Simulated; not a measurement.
## Collinear magnetic orders of Gd2CCl

Does Gd2CCl prefer parallel or opposed moments?

Method: PBEsol with U = 6 eV on Gd f; plane-wave spin-polarised DFT, collinear, default PAW files, self-consistent single point.

**1. Starting point**

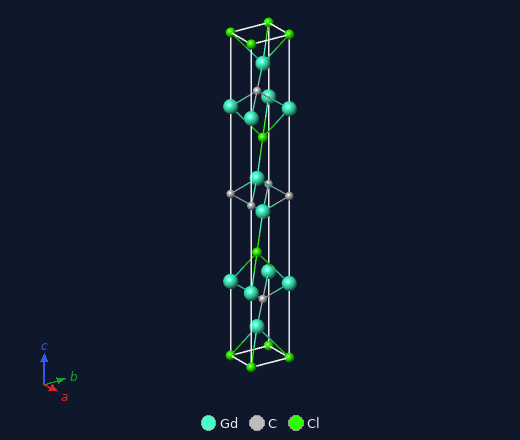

Start, viewed slightly off an axis; gadolinium teal, carbon light grey, chlorine green. This picture shows the conventional cell, with its axes. Bonds to atoms that aren't drawn are left out. Some periodic images of atoms are drawn too.

**2. Start 1: ferro ++**

A self-consistent run from these starting moments shows which magnetic state they lead to.

All moments start parallel, the simplest order.

input.yaml reads:

```yaml
crystal:
  lattice:
    - [1.8485340378, 1.0672516243, 6.8577207822]
    - [-1.8485340378, 1.0672516243, 6.8577207822]
    - [0.0, -2.1345032486, 6.8577207822]
  atoms:
    - { symbol: Gd, position: [0.77051407, 0.77051407, 0.77051407], spin: 7.0 }
    - { symbol: Gd, position: [0.22948593, 0.22948593, 0.22948593], spin: 7.0 }
    - { symbol: C, position: [0.5, 0.5, 0.5] }
    - { symbol: Cl, position: [0.0, 0.0, 0.0] }
magnetization:
  spin_polarized: true
kpoints:
  mp_grid: { grid: [12, 12, 12] }
hamiltonian:
  xc: pbesol
  hubbard: { sites: [{ species: Gd, l: f, u_eff: 6.0 }] }
scf:
  occupations: { method: fermi_dirac, width: 0.1 }
  lower_state_search: "off"
checkpoint:
  write: ground.run
  compress: false
  write_wavefunctions: false
  write_every: 100000
```

Command:

```sh
> dft run input.yaml --threads 2 --pin off --max-ram 5120MiB --backend cpu --events-out ev --progress --plain --runs-dir out
```

Numbers of over 12 decimals in the logs are rounded to 6 here.

The program printed:

```text
basis.fft_grid_basis auto: the FFT boxes are laid along the combinations [[1, 0, -1], [0, 1, -1], [0, 0, 1]] of the cell's own vectors, 3.697, 3.697 and 7.182 Å long. The dense box has 25×25×50 points. Along the cell's own vectors, as sized, it would have 50×50×50, 4.00 times as many. Of the 12 symmetry operations that the crystal satisfies within crystal.symmetry.tolerance (time reversal apart; of a slab, those that [...]
Gd: projections on atomic orbitals take those of the free atom [Kr 4d10] 4f7 5s2 5p6 5d1 6s2, of charge +0.00 (hamiltonian.pseudopotentials.projection_atoms); the dataset's partial waves leave at most 2.5e-4 of an orbital's norm unspanned inside its sphere
C: projections on atomic orbitals take those of the free atom [He] 2s2 2p2, of charge +0.00 (hamiltonian.pseudopotentials.projection_atoms); the dataset's partial waves leave at most 3.7e-9 of an orbital's norm unspanned inside its sphere
Cl: projections on atomic orbitals take those of the free atom [Ne] 3s2 3p5, of charge +0.00 (hamiltonian.pseudopotentials.projection_atoms); the dataset's partial waves leave at most 2.1e-7 of an orbital's norm unspanned inside its sphere
Engine: dft, aarch64-unknown-linux-gnu
Pseudopotentials: kind: paw
Pseudopotential: Gd, paw, valence charge 18, recommended cutoff 420 eV (normal), Gd.paw
Pseudopotential: C, paw, valence charge 4, recommended cutoff 420 eV (normal), C.paw
Pseudopotential: Cl, paw, valence charge 7, recommended cutoff 420 eV (normal), Cl.paw
Functional definition: PBEsol
  exchange = pbesol_x
  correlation = pbesol_c
Crystal: 4 atoms, lattice volume = 81.176 Å³
Basis set: ecut = 420 eV, 1571 PW (Γ), FFT grids on a1−a3, a2−a3, a3
Bands: 37, of which v1, the nominal top of the filled ones, is band 24 counted from 1 (23 counted from 0)
Symmetry: 12 space group operations
Space group: R-3m (ITA 166), of the structure as read, at distance tolerance 4.3e-5 Å
Magnetic group: BNS 166.97 (UNI 1327), of the structure as read, at distance tolerance 4.3e-5 Å
k-points: 189 of 1728
Non-local potential: Gd, projectors of the file, l = 0: 3, l = 1: 2, l = 2: 2, l = 3: 3
Non-local potential: C, projectors of the file, l = 0: 2, l = 1: 2, l = 2: 1
Non-local potential: Cl, projectors of the file, l = 0: 2, l = 1: 2, l = 2: 2
PAW form: soft (Blöchl's): semilocal exchange-correlation on the pseudo side does not see the compensation charge
PAW frozen core: Gd, regenerated for the run's functional, and the local potential with it (the file was generated under x = pbe(κ = 0.804, μ = 0.219515), c = pbe(β = 0.066725))
PAW frozen core: C, regenerated for the run's functional, and the local potential with it (the file was generated under x = pbe(κ = 0.804, μ = 0.219515), c = pbe(β = 0.066725))
PAW frozen core: Cl, regenerated for the run's functional, and the local potential with it (the file was generated under x = pbe(κ = 0.804, μ = 0.219515), c = pbe(β = 0.066725))
PAW one-centre angular grid: Gd, 590 points (default); XC on 64 Gauss nodes
PAW one-centre angular grid: C, 110 points (default); XC on 64 Gauss nodes
PAW one-centre angular grid: Cl, 110 points (default); XC on 64 Gauss nodes
Initial density: superposition of atomic densities (chi_scale 0.1, normalization cell, long waves kept (reshape's long-wave potential 0.24 eV rms))
Starting moments: Σ|m| = 14 μB on 2 of 4 sites
Initial wavefunctions: pseudopotential atomic-orbital guess
Functional: x = pbesol(κ = 0.804, μ = 0.123457), c = pbesol(β = 0.046)
SCF iter   1: F=—  HF=-19775.805894 eV  |F-HF|=—  |Δ(HF+E_count)|=         —  Δρ=2.66e-1 (↑2.37e-1 ↓2.66e-1)  dr2=1.18e2  dr2_m=4.19e1  M=14.978 μB ∫|m|=15.240 μB  β_m=1.00  ethr=3.10e-3  ⟨swp⟩=5.4  Hψ=53850  notcnv=0
preconditioner: auto → Kerker (q_TF=auto, 2.491 Å⁻¹)  [metal: Δε(μ)=0.003 eV  Ē_g=13.012 eV  σ=0.100 eV  W_gap=0.01  n_scr=28 (ndim 8)  ℏωp=27.0 eV  f_vac=0.000  D(μ)=2.73/eV (n_scr^D=22)]
spin=Collinear: Kerker preconditioning applied to the charge; magnetization (m = ρ↑ − ρ↓) channel mixes plain (no charge-response kernel on spin).
SCF iter   2: F=—  HF=-19760.437544 eV  |F-HF|=—  |Δ(HF+E_count)|=    1.54e1  Δρ=4.86e-2 (↑3.84e-2 ↓4.86e-2)  dr2=2.83e1  dr2_m=3.16e-1  M=14.394 μB ∫|m|=14.737 μB  β_m=1.00  ethr=3.10e-3  ⟨swp⟩=3.2  Hψ=33078  notcnv=0  defer=149
SCF iter   3: F=—  HF=-19763.665498 eV  |F-HF|=—  |Δ(HF+E_count)|=    3.23e0  Δρ=1.99e-2 (↑1.99e-2 ↓1.97e-2)  dr2=9.83e0  dr2_m=3.18e-3  M=14.353 μB ∫|m|=14.665 μB  β_m=1.00  ethr=3.10e-3  ⟨swp⟩=3.2  Hψ=33670  notcnv=0  defer=379
SCF iter   4: F=—  HF=-19765.978151 eV  |F-HF|=—  |Δ(HF+E_count)|=    2.31e0  Δρ=1.78e-2 (↑1.78e-2 ↓1.69e-2)  dr2=4.62e0  dr2_m=2.16e-3  M=14.377 μB ∫|m|=14.659 μB  β_m=1.00  ethr=3.10e-3  ⟨swp⟩=3.6  Hψ=29385  notcnv=0  defer=340
SCF iter   5: F=—  HF=-19766.334543 eV  |F-HF|=—  |Δ(HF+E_count)|=   3.56e-1  Δρ=1.19e-2 (↑1.19e-2 ↓8.25e-3)  dr2=4.10e-1  dr2_m=9.64e-3  M=14.415 μB ∫|m|=14.709 μB  β_m=1.00  ethr=3.10e-3  ⟨swp⟩=5.6  Hψ=40750  notcnv=0  defer=312
SCF iter   6: F=—  HF=-19766.962035 eV  |F-HF|=—  |Δ(HF+E_count)|=   6.27e-1  Δρ=7.77e-3 (↑7.77e-3 ↓6.15e-3)  dr2=1.99e-1  dr2_m=2.99e-3  M=14.438 μB ∫|m|=14.748 μB  β_m=1.00  ethr=8.72e-4  ⟨swp⟩=3.1  Hψ=29047  notcnv=0  defer=322
SCF iter   7: F=—  HF=-19767.306915 eV  |F-HF|=—  |Δ(HF+E_count)|=   3.45e-1  Δρ=4.31e-3 (↑4.31e-3 ↓3.47e-3)  dr2=1.10e-1  dr2_m=7.69e-4  M=14.448 μB ∫|m|=14.766 μB  β_m=0.30  ethr=4.24e-4  ⟨swp⟩=2.4  Hψ=27720  notcnv=0  defer=318
Mixer restart at iter 7: flushing history
spin-set hold released at iteration 7 (site moments contracting): the magnetisation degrees of freedom join the quasi-Newton model from the next iteration; the mixer history was flushed
SCF iter   8: F=—  HF=-19767.486150 eV  |F-HF|=—  |Δ(HF+E_count)|=   1.79e-1  Δρ=2.89e-3 (↑2.89e-3 ↓2.72e-3)  dr2=7.75e-2  dr2_m=2.47e-4  M=14.447 μB ∫|m|=14.765 μB  β_m=0.62  ethr=2.34e-4  ⟨swp⟩=2.0  Hψ=18072  notcnv=0  defer=320
SCF iter   9: F=—  HF=-19767.661917 eV  |F-HF|=—  |Δ(HF+E_count)|=   1.76e-1  Δρ=1.28e-3 (↑1.24e-3 ↓1.28e-3)  dr2=2.53e-2  dr2_m=1.56e-4  M=14.450 μB ∫|m|=14.769 μB  β_m=0.74  ethr=1.65e-4  ⟨swp⟩=3.2  Hψ=31104  notcnv=0  defer=319
SCF iter  10: F=—  HF=-19767.659405 eV  |F-HF|=—  |Δ(HF+E_count)|=   2.51e-3  Δρ=1.01e-3 (↑1.01e-3 ↓7.82e-4)  dr2=1.25e-2  dr2_m=6.32e-5  M=14.450 μB ∫|m|=14.772 μB  β_m=0.87  ethr=5.38e-5  ⟨swp⟩=2.2  Hψ=24790  notcnv=0  defer=302
SCF iter  11: F=—  HF=-19767.656760 eV  |F-HF|=—  |Δ(HF+E_count)|=   2.64e-3  Δρ=6.23e-4 (↑6.23e-4 ↓4.15e-4)  dr2=2.48e-3  dr2_m=4.70e-5  M=14.451 μB ∫|m|=14.776 μB  β_m=0.80  ethr=2.65e-5  ⟨swp⟩=2.4  Hψ=22584  notcnv=0  defer=302
SCF iter  12: F=—  HF=-19767.655946 eV  |F-HF|=—  |Δ(HF+E_count)|=   8.14e-4  Δρ=1.67e-4 (↑1.67e-4 ↓1.27e-4)  dr2=2.43e-4  dr2_m=6.66e-6  M=14.450 μB ∫|m|=14.776 μB  β_m=0.90  ethr=5.27e-6  ⟨swp⟩=2.1  Hψ=22825  notcnv=0  defer=303
SCF iter  13: F=—  HF=-19767.655898 eV  |F-HF|=—  |Δ(HF+E_count)|=   4.85e-5  Δρ=7.25e-5 (↑5.65e-5 ↓7.25e-5)  dr2=1.51e-5  dr2_m=3.21e-7  M=14.449 μB ∫|m|=14.774 μB  β_m=0.91  ethr=5.17e-7  ⟨swp⟩=2.0  Hψ=16178  notcnv=0  defer=302
SCF iter  14: F=—  HF=-19767.655896 eV  |F-HF|=—  |Δ(HF+E_count)|=   1.85e-6  Δρ=2.23e-5 (↑2.23e-5 ↓2.07e-5)  dr2=2.56e-6  dr2_m=4.40e-8  M=14.448 μB ∫|m|=14.773 μB  β_m=0.95  ethr=3.22e-8  ⟨swp⟩=2.0  Hψ=20280  notcnv=0  defer=302
SCF iter  15: F=—  HF=-19767.655896 eV  |F-HF|=—  |Δ(HF+E_count)|=   1.74e-7  Δρ=6.68e-6 (↑6.36e-6 ↓6.68e-6)  dr2=2.67e-7  dr2_m=3.08e-9  M=14.448 μB ∫|m|=14.773 μB  β_m=0.98  ethr=5.44e-9  ⟨swp⟩=2.0  Hψ=22585  notcnv=0  defer=302
SCF iter  16: F=-19767.655896 eV  HF=-19767.655896 eV  |F-HF|=7.89e-10  |Δ(HF+E_count)|=   4.51e-9  Δρ=1.52e-6 (↑1.43e-6 ↓1.52e-6)  dr2=1.00e-8  dr2_m=4.78e-11  M=14.448 μB ∫|m|=14.772 μB  ethr=2.13e-10  ⟨swp⟩=10.6  Hψ=69848  notcnv=0
SCF 1 converged in 16 iterations: F = -19767.655896 eV  dr2 = 1.00e-8
  greatest PAW one-centre occupation: 0.998 electrons in one spin orbital (limit 2), on the Gd atom at site 1 (counted from 0), in its partial waves of l = 0
SCF converged after 16 iterations
Magnetization: 14.4481 μB (30.7241 up, 16.2759 down)
Absolute magnetization: 14.7724 μB (∫|ρ↑−ρ↓|, with the PAW one-centre terms)
Spin contamination: 0.0298 ħ² per cell (⟨S²⟩ above its minimum at these occupations)
Per-site moments (μB) at R_I (Å): [(6.989457, 1.029299), (6.989457, 1.029299), (-0.148630, 1.029299), (-0.00430288, 1.245764)]
Free energy (F): -19767.655896 eV
Harris-Foulkes:  -19767.655896 eV  (|F-HF|=7.89e-10)
Internal energy: -19767.614752 eV  (E = F + TS)
E sigma→0 (E₀):  -19767.635324 eV
Entropy (-TS):   -0.041145 eV (-10.286 meV/atom)
Fermi energy:    13.173170 eV
--- Per-component energies (eV) ---
  E_band       = -29.166051
  E_kinetic    = 1061.627408
  E_local      = -4596.784128  (includes V_loc(G=0)·N_el)
  E_nonlocal   = 630.810754
  E_hartree    = 1908.295990
  E_xc         = -620.952334
  E_vxc        = -690.782144  (∫ρ·V_xc dr)
  E_hubbard    = 0.193552  (on-site DFT+U / exact-exchange correction)
  E_vhub       = -41.726558  (the Hubbard potential's part of the band-sum identity)
  E_paw        = -13425.875095  (= ΣΔE_a)
  E_vpaw       = -208.902226  (= ΣTr[D̂ρ^β])
  E_aug_tail   = 0.000098  (compensation charges beyond the density's cutoff)
  E_ewald      = -4726.352871
  E_core_change = 1.421874  (= ΣΔE_core)
  E_smearing   = -0.041145  (= −TS)
  E_closure    = -0.000000  (closes the sum)
  Σ components = -19767.655896   (vs F -19767.655896, Δ=0.00e0)
Occupation matrices written to <dir>
```

It took 44 s on 2 threads of Arm Neoverse V2, shared host; peak memory 1.2 GiB.

Site moment by atom:

| atom | site moment (μB) |
| --- | --- |
| Gd1 | 6.99 |
| Gd2 | 6.99 |
| C3 | -0.15 |
| Cl4 | 0.00 |

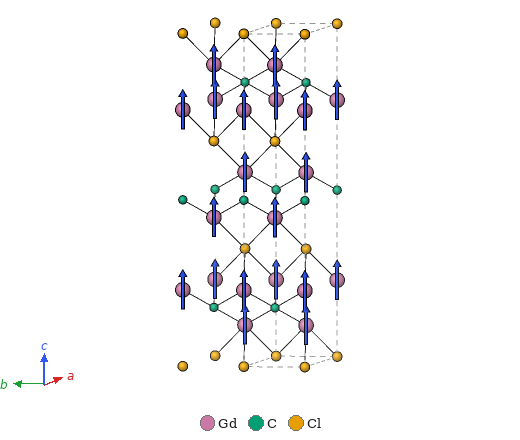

Site moment as arrows, the longest 6.99 μB. Up and down stand for the sign. Arrows give size and sign along the axis of quantisation, drawn up and down the page. Bonds to atoms that aren't drawn are left out. 1×2×1 conventional cells are drawn. Some periodic images of atoms are drawn too.

The run ends ferromagnetic, with moments up to 6.99 μB.

**3. Run 2 (antiferro q=(1/2,1/2,1/2) +−−+)**

Wavevectors q are in fractions of the reciprocal vectors of the first cell as typed.

Now an order with opposed moments, at the same cutoff and smearing.

The cell is doubled to 8 atoms to hold this order.

input.yaml, the sections that differ from step 2:

```yaml
crystal:
  lattice:
    - [3.6970680756, 2.1345032486, 13.7154415644]
    - [0.0, 2.1345032486, 13.7154415644]
    - [1.8485340378, -1.0672516243, 13.7154415644]
  atoms:
    - { symbol: Gd, position: [0.614742965, 0.77051407, 0.77051407], spin: 7.0 }
    - { symbol: Gd, position: [0.114742965, 0.77051407, 0.77051407], spin: -7.0 }
    - { symbol: Gd, position: [0.885257035, 0.22948593, 0.22948593], spin: -7.0 }
    - { symbol: Gd, position: [0.385257035, 0.22948593, 0.22948593], spin: 7.0 }
    - { symbol: C, position: [0.75, 0.5, 0.5] }
    - { symbol: C, position: [0.25, 0.5, 0.5] }
    - { symbol: Cl, position: [0.0, 0.0, 0.0] }
    - { symbol: Cl, position: [0.5, 0.0, 0.0] }
kpoints:
  mp_grid: { grid: [6, 12, 12] }
# magnetization, hamiltonian, scf, checkpoint: as in step 2
```

The program printed:

```text
[...]
Crystal: 8 atoms, lattice volume = 162.351 Å³
Basis set: ecut = 420 eV, 3159 PW (Γ)
Bands: 74, of which v1, the nominal top of the filled ones, is band 47 counted from 1 (46 counted from 0)
Symmetry: 12 space group operations
[...]
k-points: 98 of 864
[...]
Starting moments: Σ|m| = 28 μB on 4 of 8 sites
Starting magnetic order: antiferromagnet; a translation exchanges its spin sublattices: spin-degenerate at every k-point
[...]
SCF iter   1: F=—  HF=-39552.334597 eV  |F-HF|=—  |Δ(HF+E_count)|=         —  Δρ=2.52e-1 (↑2.52e-1 ↓2.52e-1)  dr2=2.41e2  dr2_m=8.36e1  M=0.000 μB ∫|m|=30.320 μB  β_m=1.00  ethr=3.10e-3  ⟨swp⟩=5.6  Hψ=28275  notcnv=0  defer=48
[...]
SCF iter  16: F=-39535.255181 eV  HF=-39535.255181 eV  |F-HF|=6.98e-10  |Δ(HF+E_count)|=   1.40e-8  Δρ=1.35e-6 (↑1.35e-6 ↓1.35e-6)  dr2=1.38e-8  dr2_m=1.12e-10  M=0.000 μB ∫|m|=28.841 μB  ethr=1.06e-10  ⟨swp⟩=15.2  Hψ=43603  notcnv=0
SCF 1 converged in 16 iterations: F = -39535.255181 eV  dr2 = 1.38e-8
[...]
SCF converged after 16 iterations
Magnetization: 0.0000 μB (47.0000 up, 47.0000 down)
Absolute magnetization: 28.8416 μB (∫|ρ↑−ρ↓|, with the PAW one-centre terms)
[...]
Per-site moments (μB) at R_I (Å): [(6.960740, 1.029299), (-6.960740, 1.029299), (-6.960740, 1.029299), (6.960740, 1.029299), (3.289923033885877e-16, 1.029299), (-3.286971728290228e-16, 1.029299), (-0.00699698, 1.245764), (0.00699698, 1.245764)]
Free energy (F): -39535.255181 eV
[...]
Internal energy: -39535.160452 eV  (E = F + TS)
E sigma→0 (E₀):  -39535.207817 eV
Entropy (-TS):   -0.094729 eV (-11.841 meV/atom)
Fermi energy:    13.135382 eV
[...]
Occupation matrices written to <dir>
```

The job ended after 58 s (2 threads; peak memory 2.5 GiB; 1.9 min of CPU time).

Site moment by atom:

| atom | site moment (μB) |
| --- | --- |
| Gd1 | 6.96 |
| Gd2 | -6.96 |
| Gd3 | -6.96 |
| Gd4 | 6.96 |
| C5 | 0.00 |
| C6 | 0.00 |
| Cl7 | -0.01 |
| Cl8 | 0.01 |

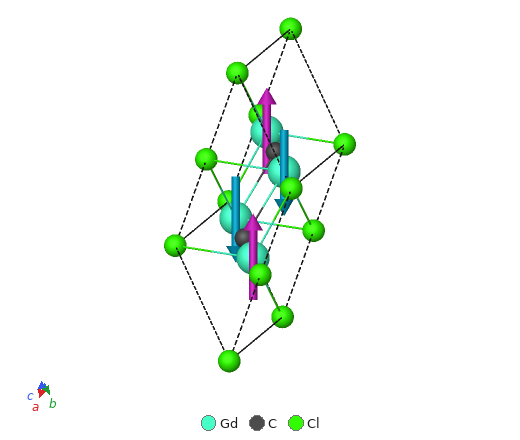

Site moment as arrows, the longest 6.96 μB. Up and down stand for the sign. Arrows give size and sign along the axis of quantisation, drawn up and down the page. The two directions have two colours. Bonds to atoms that aren't drawn are left out. Some periodic images of atoms are drawn too.

The run ends antiferromagnetic, with moments up to 6.96 μB, 7.08 meV an atom above the first run in free energy.

**4. Run 3 (antiferro q=(0,0,1/2) +−+−)**

The density is converged from the given moments; the state reached depends on that start.

The cell is doubled to 8 atoms to hold this order.

This run holds the same structure in another cell (a 14.364 → 7.182 Å, b 13.881 → 7.182 Å, c 13.881 → 14.364 Å, α 15.3 → 29.8°, β 14.9 → 29.8°, γ 14.9 → 29.8°).

input.yaml, the sections that differ from step 3:

```yaml
crystal:
  lattice:
    - [1.8485340378, 1.0672516243, 6.8577207822]
    - [-1.8485340378, 1.0672516243, 6.8577207822]
    - [0.0, -4.2690064972, 13.7154415644]
  atoms:
    - { symbol: Gd, position: [0.77051407, 0.77051407, 0.385257035], spin: 7.0 }
    - { symbol: Gd, position: [0.77051407, 0.77051407, 0.885257035], spin: -7.0 }
    - { symbol: Gd, position: [0.22948593, 0.22948593, 0.114742965], spin: 7.0 }
    - { symbol: Gd, position: [0.22948593, 0.22948593, 0.614742965], spin: -7.0 }
    - { symbol: C, position: [0.5, 0.5, 0.25] }
    - { symbol: C, position: [0.5, 0.5, 0.75] }
    - { symbol: Cl, position: [0.0, 0.0, 0.0] }
    - { symbol: Cl, position: [0.0, 0.0, 0.5] }
kpoints:
  mp_grid: { grid: [12, 12, 6] }
# magnetization, hamiltonian, scf, checkpoint: as in step 3
```

The program printed:

```text
[...]
Crystal: 8 atoms, lattice volume = 162.351 Å³
Basis set: ecut = 420 eV, 3155 PW (Γ)
Bands: 74, of which v1, the nominal top of the filled ones, is band 47 counted from 1 (46 counted from 0)
Symmetry: 4 space group operations
[...]
k-points: 242 of 864
[...]
Starting moments: Σ|m| = 28 μB on 4 of 8 sites
[...]
Free energy (F): -39535.283598 eV
[...]
Internal energy: -39535.199604 eV  (E = F + TS)
E sigma→0 (E₀):  -39535.241601 eV
Entropy (-TS):   -0.083994 eV (-10.499 meV/atom)
Fermi energy:    13.122618 eV
[...]
Occupation matrices written to <dir>
[key lines of the parts left out:]
SCF converged after 16 iterations
Magnetization: 0.0000 μB (47.0000 up, 47.0000 down)
```

It took 2.3 min on 2 threads; peak memory 4.1 GiB; 4.6 min of CPU time.

Site moment by atom:

| atom | site moment (μB) |
| --- | --- |
| Gd1 | 6.97 |
| Gd2 | -6.97 |
| Gd3 | 6.97 |
| Gd4 | -6.97 |
| C5 | -0.05 |
| C6 | 0.05 |
| Cl7 | 0.00 |
| Cl8 | 0.00 |

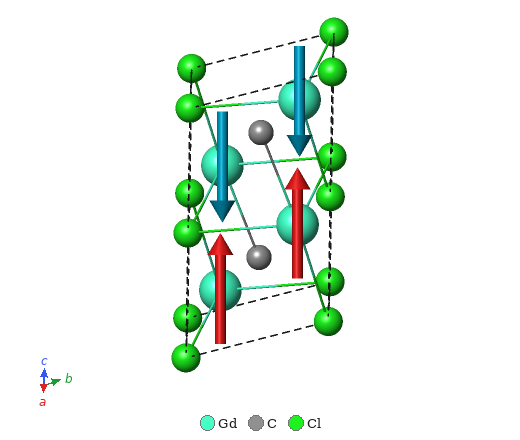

Site moment as arrows, the longest 6.97 μB. Up and down stand for the sign. Arrows give size and sign along the axis of quantisation, drawn up and down the page. The two directions have two colours. Bonds to atoms that aren't drawn are left out. Some periodic images of atoms are drawn too.

The run ends antiferromagnetic, with moments up to 6.97 μB, 3.52 meV an atom above the first run in free energy.

**5. Start 4: antiferro q=(1/2,1/2,1/2) +−+−**

This order needs a doubled cell of 8 atoms.

input.yaml, the sections that differ from step 4:

```yaml
crystal:
  lattice:
    - [3.6970680756, 2.1345032486, 13.7154415644]
    - [0.0, 2.1345032486, 13.7154415644]
    - [1.8485340378, -1.0672516243, 13.7154415644]
  atoms:
    - { symbol: Gd, position: [0.614742965, 0.77051407, 0.77051407], spin: 7.0 }
    - { symbol: Gd, position: [0.114742965, 0.77051407, 0.77051407], spin: -7.0 }
    - { symbol: Gd, position: [0.885257035, 0.22948593, 0.22948593], spin: 7.0 }
    - { symbol: Gd, position: [0.385257035, 0.22948593, 0.22948593], spin: -7.0 }
    - { symbol: C, position: [0.75, 0.5, 0.5] }
    - { symbol: C, position: [0.25, 0.5, 0.5] }
    - { symbol: Cl, position: [0.0, 0.0, 0.0] }
    - { symbol: Cl, position: [0.5, 0.0, 0.0] }
kpoints:
  mp_grid: { grid: [6, 12, 12] }
# magnetization, hamiltonian, scf, checkpoint: as in step 4
```

The program printed:

```text
[...]
Crystal: 8 atoms, lattice volume = 162.351 Å³
Basis set: ecut = 420 eV, 3159 PW (Γ)
Bands: 74, of which v1, the nominal top of the filled ones, is band 47 counted from 1 (46 counted from 0)
Symmetry: 12 space group operations
[...]
k-points: 98 of 864
[...]
Starting moments: Σ|m| = 28 μB on 4 of 8 sites
[...]
Free energy (F): -39535.310273 eV
[...]
Internal energy: -39535.229839 eV  (E = F + TS)
E sigma→0 (E₀):  -39535.270056 eV
Entropy (-TS):   -0.080433 eV (-10.054 meV/atom)
Fermi energy:    13.189028 eV
[...]
Occupation matrices written to <dir>
[key lines of the parts left out:]
SCF converged after 16 iterations
Magnetization: 0.0000 μB (47.0000 up, 47.0000 down)
```

Run time: 61 s. Hardware: 2 threads; peak memory 2.5 GiB.

The run ends antiferromagnetic, with moments up to 6.99 μB, 0.190 meV an atom above the first run in free energy.

[end of part 1 of 2]

[Logs and program files are shortened in this print: banners, set-up blocks, solver, clock and traceback lines can be left out without a mark of their own.]

[Logs are printed without paths, hosts, clocks, repeated set-up lines and the standing remarks that a program may print on its own settings, such as how far it seeks lower states.]

[Hosts, paths, dates, database ids (printed as entryN), source tags and the programs' standing remarks are cut or masked in the printed files.]

[Where a cell is said to come from a database of computed structures, the database is the Materials Project.]
